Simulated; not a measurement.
**AsPH (doublet): PBE, BLYP, r2SCAN, B97M-V, PBE0, B3LYP, wB97M-V, B2PLYP over vertical spin and charge gaps, def2-QZVPP**

Aim: run AsPH (doublet) with these functionals over vertical spin and charge gaps, and hold them against the top wave-function level at the same points.

The runs use an electronic-structure code, Gaussian basis; def2-QZVPP, all electrons in the functionals, frozen cores in the correlation of double hybrids and RPA.

The runs, in order: PBE, BLYP, r2SCAN, B97M-V, PBE0, B3LYP, wB97M-V, B2PLYP, at charge 0, doublet; charge 0, quartet; charge 1, singlet; charge 1, triplet.

8 further runs of the same task are left out: 8 set aside as unsound or not needed.

### 1 The geometry

The geometry is a PBE0/def2-TZVP stationary point (not a proven minimum). No spin-orbit coupling is included. The filled d shell of As may be among the frozen orbitals whatever the setting's name suggests; the logs give the count.

3 atoms, charge 0, spin multiplicity 2.

Atoms are counted from 1 here; the program's logs count them from 0.

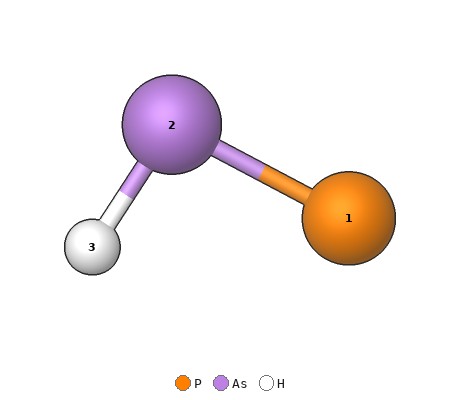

The structure; phosphorus orange, arsenic purple, hydrogen white; atoms are numbered from 1 in the order of the file.

No dispersion term is added; B97M-V, wB97M-V hold VV10 nonlocal correlation. B3LYP takes the VWN-RPA correlation.

The geometry shown and the zero of energy belong to the point charge 0, doublet. The yardstick, RCCSD(T), and other wave-function levels (R restricted, U unrestricted, valence and pair active spaces) come from earlier runs.

### 2 PBE, charge 0, doublet

File in.yaml:

```yaml
crystal:
  periodic: [false, false, false]
  atoms:
    - {symbol: P, position_ang: [0.000000, 0.025953, 1.499471]}
    - {symbol: As, position_ang: [0.000000, -0.030848, -0.609328]}
    - {symbol: H, position_ang: [0.000000, 1.495455, -0.786227]}
basis:
  gaussian: {orbitals: "def2-QZVPP.json"}
magnetization: {spin_polarized: true, initial_magnetization: 1}
hamiltonian: {xc: {name: PBE}}
output: {orbitals: {seedname: orbitals}}
```

On the command line:

```
$ dft run in.yaml --threads 1 --pin off --events-out ev --progress --plain --max-ram 2393MiB
```

What it wrote, cut to the lines that bear on the results:

```text
Functional definition: PBE
  name "PBE"
  cite "Perdew, Burke & Ernzerhof, Phys. Rev. Lett. 77, 3865 (1996) doi:10.1103/PhysRevLett.77.3865"
  parent pbe
[...]
895 factors; their error is unknown
[...]
mean field -70133.72411062 eV, -2577.3668227195 hartree, gradient 3.4e-5 eV, S^2 0.764975; 5 other end points of the search recorded, 0 dependent functions left out
reference -70133.72414302 eV, -2577.3668239104 hartree; 25, 24 occupied and 164, 165 virtual orbitals, 895 factors
Total energy: -70133.72414302 eV, -2577.3668239104 hartree
```

It took 14 s on 1 thread of Arm Neoverse V1, shared host; peak memory 0.36 GiB.

From the report: ⟨S²⟩ of the determinant 0.765 (pure doublet: 0.75).

### 3 PBE, charge 0, quartet

Changes to in.yaml since step 2:

```diff
@@ -8,3 +8,3 @@
   gaussian: {orbitals: "def2-QZVPP.json"}
-magnetization: {spin_polarized: true, initial_magnetization: 1}
+magnetization: {spin_polarized: true, initial_magnetization: 3}
 hamiltonian: {xc: {name: PBE}}
```

The command is unchanged.

What it wrote, cut to the lines that bear on the results:

```text
Functional definition: PBE
  name "PBE"
  cite "Perdew, Burke & Ernzerhof, Phys. Rev. Lett. 77, 3865 (1996) doi:10.1103/PhysRevLett.77.3865"
  parent pbe
[...]
895 factors; their error is unknown
[...]
mean field -70131.67807720 eV, -2577.2916323785 hartree, gradient 1.5e-5 eV, S^2 3.758722; 4 other end points of the search recorded, 0 dependent functions left out
reference -70131.67811181 eV, -2577.2916336502 hartree; 26, 23 occupied and 163, 166 virtual orbitals, 895 factors
Total energy: -70131.67811181 eV, -2577.2916336502 hartree
```

Run time: 14 s. Hardware: 1 thread of Arm Neoverse V1, shared host; peak memory 0.37 GiB.

From the report: ⟨S²⟩ of the determinant 3.759 (pure quartet: 3.75).

From charge 0, doublet: +2.046 eV.

### 4 PBE, charge 1, singlet

Changes to in.yaml since step 3:

```diff
@@ -8,3 +8,4 @@
   gaussian: {orbitals: "def2-QZVPP.json"}
-magnetization: {spin_polarized: true, initial_magnetization: 3}
+total_charge: 1
+magnetization: {spin_polarized: true, initial_magnetization: 0}
 hamiltonian: {xc: {name: PBE}}
```

Same command.

What it wrote, cut to the lines that bear on the results:

```text
Functional definition: PBE
  name "PBE"
  cite "Perdew, Burke & Ernzerhof, Phys. Rev. Lett. 77, 3865 (1996) doi:10.1103/PhysRevLett.77.3865"
  parent pbe
[...]
895 factors; their error is unknown
[...]
mean field -70124.99463341 eV, -2577.0460203494 hartree, gradient 5.6e-6 eV, S^2 0.000000; 6 other end points of the search recorded, 0 dependent functions left out
reference -70124.99466845 eV, -2577.0460216370 hartree; 24, 24 occupied and 165, 165 virtual orbitals, 895 factors
Total energy: -70124.99466845 eV, -2577.0460216370 hartree
```

Wall time 19 s (1 thread of Arm Neoverse V1, shared host); peak memory 0.39 GiB.

From the report: ⟨S²⟩ of the determinant 0.000 (pure singlet: 0.00).

From charge 0, doublet: +8.729 eV.

### 5 PBE, charge 1, triplet

Changes to in.yaml since step 4:

```diff
@@ -9,3 +9,3 @@
 total_charge: 1
-magnetization: {spin_polarized: true, initial_magnetization: 0}
+magnetization: {spin_polarized: true, initial_magnetization: 2}
 hamiltonian: {xc: {name: PBE}}
```

Same command.

What it wrote, cut to the lines that bear on the results:

```text
Functional definition: PBE
  name "PBE"
  cite "Perdew, Burke & Ernzerhof, Phys. Rev. Lett. 77, 3865 (1996) doi:10.1103/PhysRevLett.77.3865"
  parent pbe
[...]
895 factors; their error is unknown
[...]
mean field -70123.95164097 eV, -2577.0076910842 hartree, gradient 2.5e-6 eV, S^2 2.005559; 12 other end points of the search recorded, 0 dependent functions left out
reference -70123.95167910 eV, -2577.0076924853 hartree; 25, 23 occupied and 164, 166 virtual orbitals, 895 factors
Total energy: -70123.95167910 eV, -2577.0076924853 hartree
```

It took 40 s on 1 thread of Arm Neoverse V1, shared host; peak memory 0.44 GiB.

From the report: ⟨S²⟩ of the determinant 2.006 (pure triplet: 2.00).

From charge 0, doublet: +9.772 eV.

### 6 BLYP, charge 0, doublet

Changes to in.yaml since step 5:

```diff
@@ -8,5 +8,3 @@
   gaussian: {orbitals: "def2-QZVPP.json"}
-total_charge: 1
-magnetization: {spin_polarized: true, initial_magnetization: 2}
-hamiltonian: {xc: {name: PBE}}
-output: {orbitals: {seedname: orbitals}}
+magnetization: {spin_polarized: true, initial_magnetization: 1}
+hamiltonian: {xc: {name: BLYP}}
```

Launched as before.

What it wrote, cut to the lines that bear on the results:

```text
Functional definition: BLYP
  name "BLYP"
  cite "Becke, Phys. Rev. A 38, 3098 (1988) doi:10.1103/PhysRevA.38.3098"
  cite "Lee, Yang & Parr, Phys. Rev. B 37, 785 (1988) doi:10.1103/PhysRevB.37.785"
[...]
895 factors; their error is unknown
[...]
mean field -70148.64632039 eV, -2577.9152038140 hartree, gradient 2.2e-5 eV, S^2 0.759917; 3 other end points of the search recorded, 0 dependent functions left out
reference -70148.64658359 eV, -2577.9152134866 hartree; 25, 24 occupied and 164, 165 virtual orbitals, 895 factors
Total energy: -70148.64658359 eV, -2577.9152134866 hartree
```

Run time: 13 s. Hardware: 1 thread of Arm Neoverse V1, shared host; peak memory 0.36 GiB.

From the report: ⟨S²⟩ of the determinant 0.760 (pure doublet: 0.75).

### 7 BLYP, charge 0, quartet

Changes to in.yaml since step 6:

```diff
@@ -8,3 +8,3 @@
   gaussian: {orbitals: "def2-QZVPP.json"}
-magnetization: {spin_polarized: true, initial_magnetization: 1}
+magnetization: {spin_polarized: true, initial_magnetization: 3}
 hamiltonian: {xc: {name: BLYP}}
```

Same command.

What it wrote, cut to the lines that bear on the results:

```text
Functional definition: BLYP
  name "BLYP"
  cite "Becke, Phys. Rev. A 38, 3098 (1988) doi:10.1103/PhysRevA.38.3098"
  cite "Lee, Yang & Parr, Phys. Rev. B 37, 785 (1988) doi:10.1103/PhysRevB.37.785"
[...]
895 factors; their error is unknown
[...]
mean field -70146.48310757 eV, -2577.8357072094 hartree, gradient 8.6e-6 eV, S^2 3.756568; 4 other end points of the search recorded, 0 dependent functions left out
reference -70146.48337226 eV, -2577.8357169363 hartree; 26, 23 occupied and 163, 166 virtual orbitals, 895 factors
Total energy: -70146.48337226 eV, -2577.8357169363 hartree
```

Wall time 14 s (1 thread of Arm Neoverse V1, shared host); peak memory 0.36 GiB.

From the report: ⟨S²⟩ of the determinant 3.757 (pure quartet: 3.75).

From charge 0, doublet: +2.163 eV.

### 8 BLYP, charge 1, singlet

Changes to in.yaml since step 7:

```diff
@@ -8,3 +8,4 @@
   gaussian: {orbitals: "def2-QZVPP.json"}
-magnetization: {spin_polarized: true, initial_magnetization: 3}
+total_charge: 1
+magnetization: {spin_polarized: true, initial_magnetization: 0}
 hamiltonian: {xc: {name: BLYP}}
```

Launched as before.

What it wrote, cut to the lines that bear on the results:

```text
Functional definition: BLYP
  name "BLYP"
  cite "Becke, Phys. Rev. A 38, 3098 (1988) doi:10.1103/PhysRevA.38.3098"
  cite "Lee, Yang & Parr, Phys. Rev. B 37, 785 (1988) doi:10.1103/PhysRevB.37.785"
[...]
895 factors; their error is unknown
[...]
mean field -70140.11723471 eV, -2577.6017656966 hartree, gradient 7.5e-6 eV, S^2 0.000000; 7 other end points of the search recorded, 0 dependent functions left out
reference -70140.11750242 eV, -2577.6017755348 hartree; 24, 24 occupied and 165, 165 virtual orbitals, 895 factors
Total energy: -70140.11750242 eV, -2577.6017755348 hartree
```

It took 21 s on 1 thread of Arm Neoverse V1, shared host; peak memory 0.39 GiB.

From the report: ⟨S²⟩ of the determinant 0.000 (pure singlet: 0.00).

From charge 0, doublet: +8.529 eV.

### 9 BLYP, charge 1, triplet

Changes to in.yaml since step 8:

```diff
@@ -9,3 +9,3 @@
 total_charge: 1
-magnetization: {spin_polarized: true, initial_magnetization: 0}
+magnetization: {spin_polarized: true, initial_magnetization: 2}
 hamiltonian: {xc: {name: BLYP}}
```

Launched as before.

What it wrote, cut to the lines that bear on the results:

```text
Functional definition: BLYP
  name "BLYP"
  cite "Becke, Phys. Rev. A 38, 3098 (1988) doi:10.1103/PhysRevA.38.3098"
  cite "Lee, Yang & Parr, Phys. Rev. B 37, 785 (1988) doi:10.1103/PhysRevB.37.785"
[...]
895 factors; their error is unknown
[...]
mean field -70139.01096090 eV, -2577.5611108840 hartree, gradient 1.6e-6 eV, S^2 2.004420; 12 other end points of the search recorded, 0 dependent functions left out
reference -70139.01123446 eV, -2577.5611209372 hartree; 25, 23 occupied and 164, 166 virtual orbitals, 895 factors
Total energy: -70139.01123446 eV, -2577.5611209372 hartree
```

It took 40 s on 1 thread of Arm Neoverse V1, shared host; peak memory 0.43 GiB.

From the report: ⟨S²⟩ of the determinant 2.004 (pure triplet: 2.00).

From charge 0, doublet: +9.635 eV.

### 10 r2SCAN, charge 0, doublet

Changes to in.yaml since step 9:

```diff
@@ -8,4 +8,3 @@
   gaussian: {orbitals: "def2-QZVPP.json"}
-total_charge: 1
-magnetization: {spin_polarized: true, initial_magnetization: 2}
-hamiltonian: {xc: {name: BLYP}}
+magnetization: {spin_polarized: true, initial_magnetization: 1}
+hamiltonian: {xc: {name: r2SCAN}}
```

Same command.

What it wrote, cut to the lines that bear on the results:

```text
Functional definition: r2SCAN
  name "r2SCAN"
  cite "Furness, Kaplan, Ning, Perdew & Sun, J. Phys. Chem. Lett. 11, 8208 (2020) doi:10.1021/acs.jpclett.0c02405"
  cite "Furness, Kaplan, Ning, Perdew & Sun, J. Phys. Chem. Lett. 11, 9248 (2020) doi:10.1021/acs.jpclett.0c03077"
  parent r2scan
[...]
895 factors; their error is unknown
[...]
mean field -70146.01868949 eV, -2577.8186401596 hartree, gradient 4.4e-5 eV, S^2 0.786371; 2 other end points of the search recorded, 0 dependent functions left out
reference -70146.01870264 eV, -2577.8186406427 hartree; 25, 24 occupied and 164, 165 virtual orbitals, 895 factors
Total energy: -70146.01870264 eV, -2577.8186406427 hartree
```

It took 20 s on 1 thread of Arm Neoverse V1, shared host; peak memory 0.39 GiB.

From the report: ⟨S²⟩ of the determinant 0.786 (pure doublet: 0.75).

### 11 r2SCAN, charge 0, quartet

Changes to in.yaml since step 10:

```diff
@@ -8,3 +8,3 @@
   gaussian: {orbitals: "def2-QZVPP.json"}
-magnetization: {spin_polarized: true, initial_magnetization: 1}
+magnetization: {spin_polarized: true, initial_magnetization: 3}
 hamiltonian: {xc: {name: r2SCAN}}
```

Same command.

What it wrote, cut to the lines that bear on the results:

```text
Functional definition: r2SCAN
  name "r2SCAN"
  cite "Furness, Kaplan, Ning, Perdew & Sun, J. Phys. Chem. Lett. 11, 8208 (2020) doi:10.1021/acs.jpclett.0c02405"
  cite "Furness, Kaplan, Ning, Perdew & Sun, J. Phys. Chem. Lett. 11, 9248 (2020) doi:10.1021/acs.jpclett.0c03077"
  parent r2scan
[...]
895 factors; their error is unknown
[...]
mean field -70144.16234498 eV, -2577.7504207573 hartree, gradient 1.5e-5 eV, S^2 3.769856; 4 other end points of the search recorded, 0 dependent functions left out
reference -70144.16235857 eV, -2577.7504212566 hartree; 26, 23 occupied and 163, 166 virtual orbitals, 895 factors
Total energy: -70144.16235857 eV, -2577.7504212566 hartree
```

Wall time 38 s (1 thread of Arm Neoverse V1, shared host); peak memory 0.42 GiB.

From the report: ⟨S²⟩ of the determinant 3.770 (pure quartet: 3.75).

From charge 0, doublet: +1.856 eV.

### 12 r2SCAN, charge 1, singlet

Changes to in.yaml since step 11:

```diff
@@ -8,3 +8,4 @@
   gaussian: {orbitals: "def2-QZVPP.json"}
-magnetization: {spin_polarized: true, initial_magnetization: 3}
+total_charge: 1
+magnetization: {spin_polarized: true, initial_magnetization: 0}
 hamiltonian: {xc: {name: r2SCAN}}
```

Launched as before.

What it wrote, cut to the lines that bear on the results:

```text
Functional definition: r2SCAN
  name "r2SCAN"
  cite "Furness, Kaplan, Ning, Perdew & Sun, J. Phys. Chem. Lett. 11, 8208 (2020) doi:10.1021/acs.jpclett.0c02405"
  cite "Furness, Kaplan, Ning, Perdew & Sun, J. Phys. Chem. Lett. 11, 9248 (2020) doi:10.1021/acs.jpclett.0c03077"
  parent r2scan
[...]
895 factors; their error is unknown
[...]
mean field -70137.04610074 eV, -2577.4889036047 hartree, gradient 7.9e-6 eV, S^2 0.072425; 10 other end points of the search recorded, 0 dependent functions left out
reference -70137.04611485 eV, -2577.4889041235 hartree; 24, 24 occupied and 165, 165 virtual orbitals, 895 factors
Total energy: -70137.04611485 eV, -2577.4889041235 hartree
```

It took 80 s on 1 thread of Arm Neoverse V1, shared host; peak memory 0.46 GiB.

From the report: ⟨S²⟩ of the determinant 0.072 (pure singlet: 0.00).

From charge 0, doublet: +8.973 eV.

### 13 r2SCAN, charge 1, triplet

Changes to in.yaml since step 12:

```diff
@@ -9,3 +9,3 @@
 total_charge: 1
-magnetization: {spin_polarized: true, initial_magnetization: 0}
+magnetization: {spin_polarized: true, initial_magnetization: 2}
 hamiltonian: {xc: {name: r2SCAN}}
```

Same command.

What it wrote, cut to the lines that bear on the results:

```text
Functional definition: r2SCAN
  name "r2SCAN"
  cite "Furness, Kaplan, Ning, Perdew & Sun, J. Phys. Chem. Lett. 11, 8208 (2020) doi:10.1021/acs.jpclett.0c02405"
  cite "Furness, Kaplan, Ning, Perdew & Sun, J. Phys. Chem. Lett. 11, 9248 (2020) doi:10.1021/acs.jpclett.0c03077"
  parent r2scan
[...]
895 factors; their error is unknown
[...]
mean field -70136.18540682 eV, -2577.4572736867 hartree, gradient 7.6e-6 eV, S^2 2.012821; 12 other end points of the search recorded, 0 dependent functions left out
reference -70136.18542146 eV, -2577.4572742248 hartree; 25, 23 occupied and 164, 166 virtual orbitals, 895 factors
Total energy: -70136.18542146 eV, -2577.4572742248 hartree
```

Wall time 95 s (1 thread of Arm Neoverse V1, shared host); peak memory 0.49 GiB.

From the report: ⟨S²⟩ of the determinant 2.013 (pure triplet: 2.00).

From charge 0, doublet: +9.833 eV.

[end of part 1 of 3]
